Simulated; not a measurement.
# ZrH2: single-point calculation

System: ZrH2 (Fm-3m, 3 atoms in the cell).
Method: DFT PBE, scalar-relativistic, plane waves, PAW, no spin polarisation.

The structure derives from a Materials Project entry. It belongs to a series of runs on one base structure; here: input drawn at random. Figures and captions count atoms from 1; the log counts them from 0 in places.

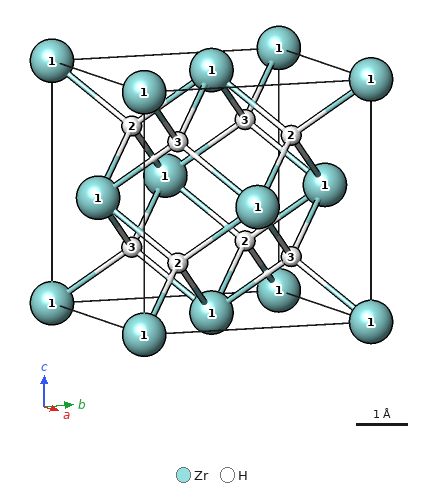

The structure (ball-and-stick view of the cell 4 times as large as that of the calculation, set on its symmetry axes, seen slightly off an axis; atoms are numbered from 1 in the order of the input). Near neighbours in the crystal (not all of them lie inside the picture): Zr has 8 H at 2.09 Å; H has 4 Zr at 2.09 Å.

Input
```yaml
crystal:
  lattice:
    - [0.0, 2.409225, 2.409225]
    - [2.409225, 0.0, 2.409225]
    - [2.409225, 2.409225, 0.0]
  atoms:
    - { symbol: Zr, position: [0.0, 0.0, 0.0] }
    - { symbol: H, position: [0.75, 0.75, 0.75] }
    - { symbol: H, position: [0.25, 0.25, 0.25] }
basis:
  ecutwfc: 420
kpoints:
  mp_grid: { kspacing: 0.32 }
hamiltonian:
  xc: pbe
scf:
  occupations: { method: tetrahedron_uncorrected }
  mixing: { beta: 0.08, ndim: 3, preconditioner: local_kerker }
  max_iter: 87
output:
  forces: true
  stress: true
  eigenvalues: true
```

Launched with:
```bash
dft run input.yaml --threads 1 --pin off --max-ram 1331MiB --backend cpu --events-out ev --progress --plain --runs-dir out
```

Output
```
Engine: dft, x86_64-unknown-linux-gnu
Pseudopotentials: kind: paw
Pseudopotential: Zr, paw, valence charge 12, recommended cutoff 420 eV (normal), Zr.paw
Pseudopotential: H, paw, valence charge 1, recommended cutoff 420 eV (normal), H.paw
Functional definition: PBE
  parameter kappa = 0.804
  parameter beta = 0.06672455060314922
  exchange = pbe_x(kappa = kappa, mu = beta*pi^2/3)
  correlation = pbe_c(beta = beta)
Crystal: 3 atoms, lattice volume = 27.968 Å³
Basis set: ecut = 420 eV, 537 PW (Γ), exchange–correlation on 48×48×48 points (8 copies of the dense FFT grid, shifted against one another)
Bands: 11, of which v1, the nominal top of the filled ones, is band 7 counted from 1 (6 counted from 0)
Symmetry: 48 space group operations
Space group: Fm-3m (ITA 225), of the structure as read, at distance tolerance 3.0e-5 Å
k-points: 29 of 512
Non-local potential: Zr, projectors of the file, l = 0: 3, l = 1: 2, l = 2: 2, l = 3: 2
Non-local potential: H, projectors of the file, l = 0: 2, l = 1: 1
PAW form: soft (Blöchl's): semilocal exchange-correlation on the pseudo side does not see the compensation charge
PAW one-centre angular grid: Zr, 590 points (default); XC on 64 Gauss nodes
PAW one-centre angular grid: H, 110 points (default); XC on 64 Gauss nodes
Initial density: superposition of atomic densities (neutral atoms: chi_scale 0, normalization atom), corrected by the library's trained network
Initial wavefunctions: pseudopotential atomic-orbital guess
Functional: x = pbe(κ = 0.804, μ = 0.2195149727645171), c = pbe(β = 0.06672455060314922)
SCF iter   1: F=—  HF=-4217.264376 eV  |F-HF|=—  |Δ(HF+E_count)|=         —  Δρ=2.25e-3  dr2=1.44e-3  ethr=1.77e-3  ⟨swp⟩=5.4  Hψ=1696  notcnv=0
SCF iter   2: F=—  HF=-4217.264043 eV  |F-HF|=—  |Δ(HF+E_count)|=   3.33e-4  Δρ=2.05e-3  dr2=1.22e-3  ethr=1.03e-5  ⟨swp⟩=2.3  Hψ=689  notcnv=0
SCF iter   3: F=—  HF=-4217.264558 eV  |F-HF|=—  |Δ(HF+E_count)|=   5.14e-4  Δρ=1.05e-3  dr2=2.00e-4  ethr=8.75e-6  ⟨swp⟩=2.0  Hψ=521  notcnv=0
SCF iter   4: F=—  HF=-4217.264538 eV  |F-HF|=—  |Δ(HF+E_count)|=   1.92e-5  Δρ=7.39e-4  dr2=8.06e-5  ethr=1.43e-6  ⟨swp⟩=2.0  Hψ=420  notcnv=0
SCF iter   5: F=—  HF=-4217.264525 eV  |F-HF|=—  |Δ(HF+E_count)|=   1.36e-5  Δρ=3.07e-5  dr2=1.80e-7  ethr=5.76e-7  ⟨swp⟩=2.0  Hψ=613  notcnv=0
SCF iter   6: F=-4217.264525 eV  HF=-4217.264525 eV  |F-HF|=7.39e-9  |Δ(HF+E_count)|=   1.10e-7  Δρ=9.75e-6  dr2=1.23e-8  ethr=7.14e-10  ⟨swp⟩=4.1  Hψ=1045  notcnv=0
SCF 1 converged in 6 iterations: F = -4217.264525 eV  dr2 = 1.23e-8
  greatest PAW one-centre occupation: 0.996 electrons in one spin orbital (limit 2), on the Zr atom at site 0 (counted from 0), in its partial waves of l = 0
```

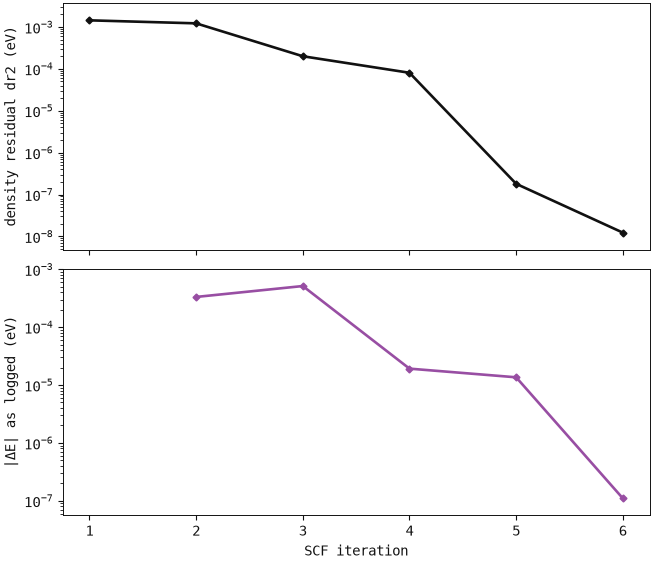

Convergence of the self-consistent field: density residual dr2 and size of the energy change against the SCF iteration. The residual falls at every step.

```
SCF converged after 6 iterations
Free energy (F): -4217.264525 eV
Harris-Foulkes:  -4217.264525 eV  (|F-HF|=7.39e-9)
Internal energy: -4217.262344 eV  (E = F + TS)
E sigma→0 (E₀):  -4217.264525 eV
Entropy (-TS):   -0.002181 eV (-0.727 meV/atom)
Fermi energy:    12.735849 eV
--- Per-component energies (eV) ---
  E_band       = -111.116628
  E_kinetic    = 362.397003
  E_local      = -671.314118  (includes V_loc(G=0)·N_el)
  E_nonlocal   = 81.878003
  E_hartree    = 206.764602
  E_xc         = -181.170779
  E_vxc        = -216.295070  (∫ρ·V_xc dr)
  E_paw        = -2954.825367  (= ΣΔE_a)
  E_vpaw       = -81.306727  (= ΣTr[D̂ρ^β])
  E_aug_tail   = -0.002703  (compensation charges beyond the density's cutoff)
  E_ewald      = -1060.988984
  E_smearing   = -0.002181  (= −TS)
  E_closure    = -0.000000  (closes the sum)
  Σ components = -4217.264525   (vs F -4217.264525, Δ=0.00e0)
--- Forces (eV/Å), atoms counted from 1 ---
  atom   1  Zr    -0.00000000     0.00000000     0.00000000
  atom   2  H      0.00000000    -0.00000000     0.00000000
  atom   3  H      0.00000000    -0.00000000    -0.00000000
  max |Σ_I F_I| component: 1.16e-18 eV/Å
--- Stress (GPa, compression-positive) ---
       -0.786495      -0.000000       0.000000
        0.000000      -0.786495      -0.000000
        0.000000      -0.000000      -0.786495
  P = ⅓ Tr σ = -0.7865 GPa (-7.865 kbar)
--- Band table (eV; the first three rows and the last of 29) ---
  k-point 0: bands = ["-36.5905", "-14.3477", "-14.3477", "-14.3477", "3.0891", "11.2839", "12.4047", "12.4047", "12.4047", "14.9429", "14.9429"]
  k-point 1: bands = ["-36.5796", "-14.4470", "-14.3595", "-14.3595", "3.4633", "9.6829", "12.5902", "12.5902", "14.4625", "14.7824", "14.7824"]
  k-point 2: bands = ["-36.5532", "-14.6791", "-14.3878", "-14.3878", "4.3736", "8.3361", "12.8028", "12.8028", "14.8551", "14.8551", "16.7806"]
  k-point 28: bands = ["-36.4910", "-14.7728", "-14.7728", "-14.5662", "7.0355", "7.0355", "10.4816", "13.7777", "16.5336", "17.9089", "17.9089"]
```

Summary

```csv
quantity,value
outcome,converged
space group (tolerance 0.01 Å),Fm-3m (225)
electrons treated,14
free energy,−4217.2645 eV
Fermi energy,12.736 eV
gap on the k-point mesh,none (metallic)
pressure,−0.79 GPa
largest force (length of the vector),under 0.001 eV/Å
hardware,"1 thread of an x86-64 CPU, shared host"
wall time,1.9 s
peak memory,0.28 GiB
```
